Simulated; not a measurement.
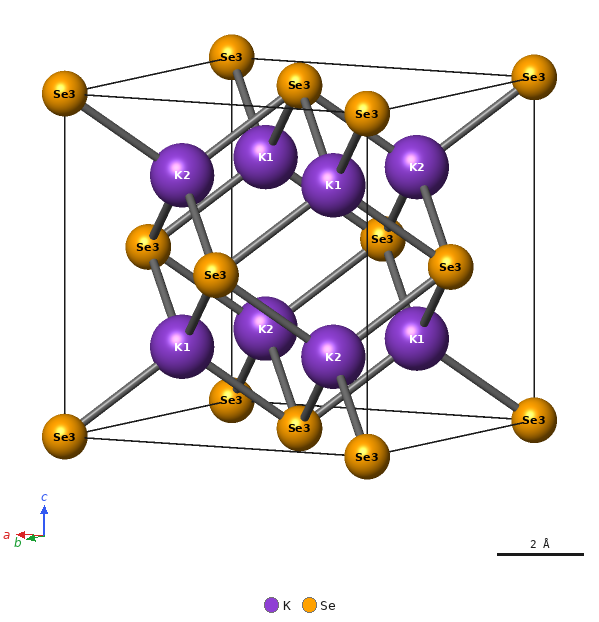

Figure 1. The structure (ball-and-stick view of the cell 4 times as large as that of the calculation, set on its symmetry axes, seen at an oblique angle; atoms are numbered from 1 in the order of the input). Near neighbours in the crystal (not all of them lie inside the picture): K has 4 Se at 3.48 Å; Se has 8 K at 3.48 Å.

## Single-point calculation, with input and output: K2Se

The run: single-point calculation of K2Se (Fm-3m, 3 atoms in the cell). Method and program: DFT, PBEsol, all-electron LAPW, scalar-relativistic; levels at fixed fractional wave vectors of a strained or displaced cell, no spin polarisation.

The structure derives from an entry of the Crystallography Open Database. It belongs to a series of runs on one base structure; here: under -2 GPa. Figures and captions count atoms from 1; the log counts them from 0 in places.

## Output
```
LAPW: plane waves up to 5.685 Å⁻¹, error target 5.0e-4 eV per atom; small_component_spin mean_spin; K in spheres of 1.757 Å, 9 of its electrons in bands, Dirac shells []; Se in spheres of 1.726 Å, 24 of its electrons in bands, Dirac shells [] (how accurate: hamiltonian.pseudopotentials.lapw.basis_error, Limitations)
Engine: dft, aarch64-unknown-linux-gnu
Pseudopotentials: kind: all_electron
Pseudopotential: K, LAPW, valence charge 9, lapw/all_electron/scalar/gaussian/K, Koelling and Harmon's equation, gaussian nucleus
Pseudopotential: Se, LAPW, valence charge 24, lapw/all_electron/scalar/gaussian/Se, Koelling and Harmon's equation, gaussian nucleus
Functional definition: PBEsol
  exchange = pbesol_x
  correlation = pbesol_c
davidson cushion auto → on  (no smearing: the cushion is to keep the highest requested band from converging to the state above it; pin scf.eigensolver.cushion to override)
Crystal: 3 atoms, lattice volume = 130.026 Å³
Basis set: ecut = 123.1212249753725 eV, 411 PW (Γ), exchange–correlation at level 2
Bands: 26, of which v1, the nominal top of the filled ones, is band 21 counted from 1 (20 counted from 0)
Symmetry: 48 space group operations
Space group: Fm-3m (ITA 225), of the structure as read, at distance tolerance 5.1e-5 Å
k-points: 16 of 216
Non-local potential: K, projectors of the file, none
Non-local potential: Se, projectors of the file, none
Initial density: superposition of atomic densities (chi_scale 0.1, normalization cell, long waves kept (reshape's long-wave potential 0.00 eV rms))
Initial wavefunctions: plane waves of lowest kinetic energy (no species holds an atomic orbital)
Functional: x = pbesol(κ = 0.804, μ = 0.12345679012345678), c = pbesol(β = 0.046)
iter 1 solved again at ethr=5.61e-3 eV; its pass at ethr=1.00e-1 eV (dr2=2.35e0 eV) is discarded
SCF iter   1: F=—  HF=-98810.718259 eV  |F-HF|=—  |Δ(HF+E_count)|=         —  Δρ=2.12e-2  dr2=2.35e0  ethr=5.61e-3  ⟨swp⟩=2.0  Hψ=2737  notcnv=0
preconditioner: auto → Resta (q_TF=auto, 2.260 Å⁻¹)  ε∞=2.1  [insulator: Δε(μ)=3.063 eV  Ē_g=14.055 eV  n_scr=26 (ndim 8)  ℏωp=14.6 eV  f_vac=0.076  ε∞_Penn≈2.1]
SCF iter   2: F=—  HF=-98809.686628 eV  |F-HF|=—  |Δ(HF+E_count)|=    1.03e0  Δρ=6.61e-3  dr2=2.40e-1  ethr=5.60e-3  ⟨swp⟩=2.9  Hψ=1393  notcnv=0
SCF iter   3: F=—  HF=-98809.671792 eV  |F-HF|=—  |Δ(HF+E_count)|=   1.48e-2  Δρ=4.90e-3  dr2=1.39e-1  ethr=5.70e-4  ⟨swp⟩=2.0  Hψ=1424  notcnv=0
iter 4 solved again at ethr=4.91e-6 eV; its pass at ethr=3.32e-4 eV (dr2=2.06e-3 eV) is discarded
SCF iter   4: F=—  HF=-98809.681245 eV  |F-HF|=—  |Δ(HF+E_count)|=         —  Δρ=9.52e-4  dr2=2.06e-3  ethr=4.91e-6  ⟨swp⟩=3.1  Hψ=2398  notcnv=0
the basis was enlarged: its passes take 426.7 KiB over the memory plan, 1 of 1 planned eigensolver slots
SCF iter   5: F=—  HF=-98809.679305 eV  |F-HF|=—  |Δ(HF+E_count)|=   1.94e-3  Δρ=3.83e-4  dr2=3.89e-4  ethr=4.91e-6  ⟨swp⟩=3.9  Hψ=1595  notcnv=0
SCF iter   6: F=—  HF=-98809.680336 eV  |F-HF|=—  |Δ(HF+E_count)|=   1.03e-3  Δρ=9.32e-5  dr2=4.59e-5  ethr=9.27e-7  ⟨swp⟩=4.0  Hψ=1622  notcnv=0
SCF iter   7: F=—  HF=-98809.680492 eV  |F-HF|=—  |Δ(HF+E_count)|=   1.56e-4  Δρ=3.03e-5  dr2=4.65e-6  ethr=1.09e-7  ⟨swp⟩=4.2  Hψ=1626  notcnv=0
SCF iter   8: F=—  HF=-98809.680504 eV  |F-HF|=—  |Δ(HF+E_count)|=   1.19e-5  Δρ=8.70e-6  dr2=2.74e-7  ethr=1.11e-8  ⟨swp⟩=4.3  Hψ=1644  notcnv=0
SCF iter   9: F=—  HF=-98809.680505 eV  |F-HF|=—  |Δ(HF+E_count)|=   7.54e-7  Δρ=1.90e-6  dr2=6.79e-9  ethr=6.53e-10  ⟨swp⟩=4.7  Hψ=1648  notcnv=0
SCF iter  10: F=-98809.680505 eV  HF=-98809.680505 eV  |F-HF|=5.82e-11  |Δ(HF+E_count)|=   3.05e-8  Δρ=1.78e-7  dr2=8.84e-11  ethr=1.62e-11  ⟨swp⟩=4.2  Hψ=1715  notcnv=0
SCF 1 converged in 10 iterations: F = -98809.680505 eV  dr2 = 8.84e-11
```

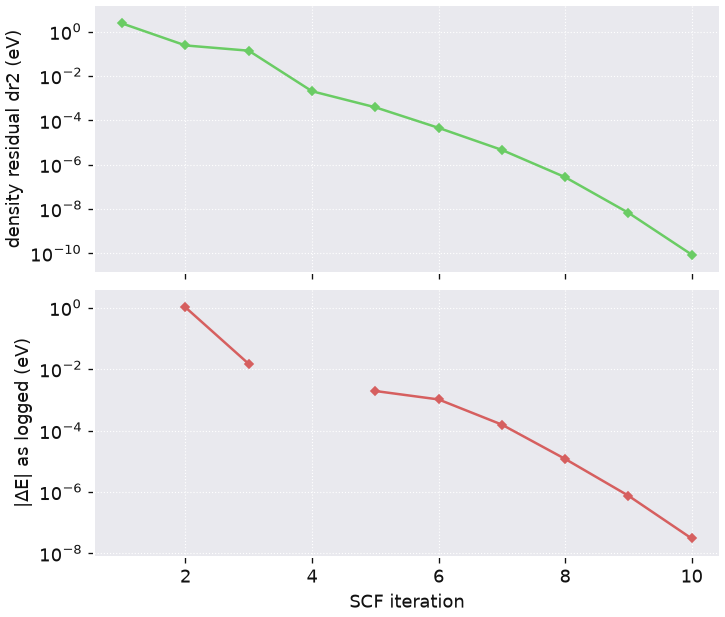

Figure 2. Convergence of the self-consistent field: density residual dr2 and size of the energy change against the SCF iteration. The residual falls at every step.

```
NSCF: frozen V_eff on 8 k-points
SCF converged after 10 iterations
Free energy (F): -98809.680505 eV
Harris-Foulkes:  -98809.680505 eV  (|F-HF|=5.82e-11)
Internal energy: -98809.680505 eV  (E = F + TS)
E sigma→0 (E₀):  -98809.680505 eV
Fermi energy:    2.207716 eV
--- Per-component energies (eV) ---
  E_band       = -1928.676543
  E_kinetic    = 100584.510176
  E_xc         = -4125.744181
  E_electrostatic = -195268.446500  (all electrons and nuclei)
  E_smearing   = -0.000000  (= −TS)
  E_closure    = 0.000000  (closes the sum)
  E_atoms      = -98800.496897  (free atoms, spherical and without spin; not in F)
  Σ components = -98809.680505   (vs F -98809.680505, Δ=0.00e0)
  Basis errors (estimates in eV, not in F): energy 2.0e-4 per atom: plane waves 1.7e-4 (9.7e-5 summed), levels above the bands 0.0e0, relativity 3.9e-9, radial functions 2.1e-5, core shells 3.2e-8; eigenvalues (radial functions only) 7.5e-7; not estimated: angular momenta, meshes, grids; target (lapw.basis_error) 5.0e-4; muffin-tin radii K 1.757 Å, Se 1.726 Å
--- Forces (eV/Å), atoms counted from 1 ---
  atom   1  K      0.00000000     0.00000000    -0.00000000
  atom   2  K     -0.00000000     0.00000000    -0.00000000
  atom   3  Se     0.00000000    -0.00000000     0.00000000
  max |Σ_I F_I| component: 4.92e-18 eV/Å
--- Stress (GPa, compression-positive) ---
       -1.995108       0.000000      -0.000000
        0.000000      -1.995108       0.000000
       -0.000000       0.000000      -1.995108
  P = ⅓ Tr σ = -1.9951 GPa (-19.951 kbar)
--- Band table (eV; the first three rows and the last of 16) ---
  k-point 0: bands = ["-202.6642", "-142.3270", "-142.3270", "-142.3270", "-42.7550", "-42.7550", "-42.7550", "-42.7540", "-42.7540", "-27.2453", "-27.2143", "-10.8498", "-10.8498", "-10.8498", "-10.7295", "-10.7295", "-10.7295", "-7.7548", "2.1530", "2.1530", "2.1530", "3.9797", "7.4203", "7.4203", "9.0495", "9.0495"]
  k-point 1: bands = ["-202.6642", "-142.3270", "-142.3270", "-142.3270", "-42.7550", "-42.7550", "-42.7550", "-42.7540", "-42.7540", "-27.2426", "-27.2168", "-10.8566", "-10.8566", "-10.8123", "-10.7833", "-10.7251", "-10.7251", "-7.7242", "1.8955", "2.1651", "2.1651", "4.6484", "7.0901", "7.6008", "8.3765", "8.9718"]
  k-point 2: bands = ["-202.6642", "-142.3270", "-142.3270", "-142.3270", "-42.7550", "-42.7550", "-42.7550", "-42.7540", "-42.7540", "-27.2373", "-27.2218", "-10.8871", "-10.8700", "-10.8700", "-10.7362", "-10.7165", "-10.7165", "-7.6667", "1.6308", "2.1873", "2.1873", "5.5589", "6.8271", "7.2604", "8.0613", "8.9979"]
  k-point 15: bands = ["-202.6642", "-142.3270", "-142.3270", "-142.3270", "-42.7550", "-42.7550", "-42.7550", "-42.7540", "-42.7539", "-27.2295", "-27.2295", "-10.9102", "-10.8754", "-10.7968", "-10.7957", "-10.7176", "-10.7160", "-7.6456", "1.7884", "1.9391", "2.1930", "5.8433", "6.9672", "7.4248", "7.9524", "8.4308"]
```

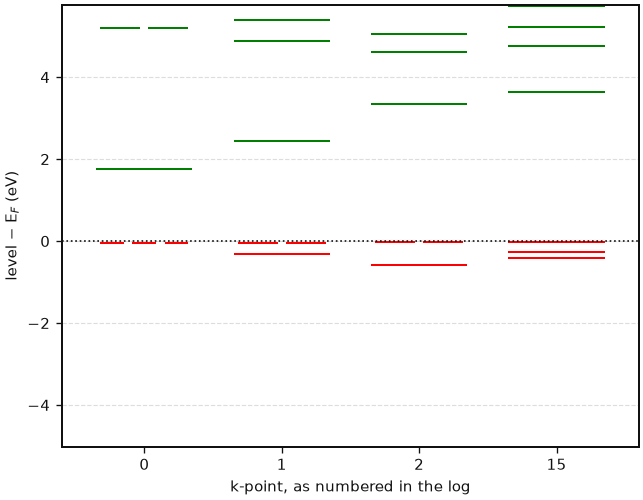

Figure 3. Kohn–Sham levels near the Fermi level (dotted) at the few k-points that the log prints; levels within 0.02 eV of each other stand side by side. Among these points the highest filled and lowest empty levels are 1.79 eV apart, which is the gap on the mesh.

This output came from the following input.

## The input
```yaml
crystal:
  lattice:
    - [4.02099893896, 4.02099893896, 0.0]
    - [-4.02099893896, 4.02099893896, 0.0]
    - [0.0, 4.02099893896, 4.02099893896]
  atoms:
    - { symbol: K, position: [0.25, 0.75, 0.5] }
    - { symbol: K, position: [0.75, 0.25, 0.5] }
    - { symbol: Se, position: [0.0, 0.0, 0.0] }
kpoints:
  mp_grid: { grid: [6, 6, 6] }
scf:
  occupations: { method: fixed }
  convergence: { dr2_threshold: 1.0e-10 }
hamiltonian:
  xc: pbesol
  pseudopotentials: { kind: all_electron, lapw: { basis_error: 0.0005 } }
output:
  forces: true
  stress: true
  eigenstates:
    kpoints:
      - [0.0, 0.0, 0.0]
      - [-0.5, 0.5, 0.0]
      - [-0.5, -0.5, -0.5]
      - [0.0, 0.0, -0.5]
      - [0.0, -0.5, -0.5]
      - [0.0, 0.5, 0.0]
      - [-0.5, 0.0, 0.0]
      - [-0.5, 0.0, -0.5]
  eigenvalues: true
```

Launched with:
```bash
dft run input.yaml --threads 1 --pin off --max-ram 3072MiB --backend cpu --events-out ev --progress --plain --runs-dir out
```

## Key numbers

```csv
quantity,value
outcome,converged
space group (tolerance 0.01 Å),Fm-3m (225)
electrons in bands (core shells apart),42
free energy,−98809.6805 eV
Fermi energy,2.208 eV
gap on the k-point mesh,1.77 eV
pressure,−2.00 GPa
largest force (length of the vector),under 0.001 eV/Å
hardware,"1 thread of Arm Neoverse V2, 112 GiB of memory available, shared host"
wall time,7.4 s
peak memory,0.27 GiB
```
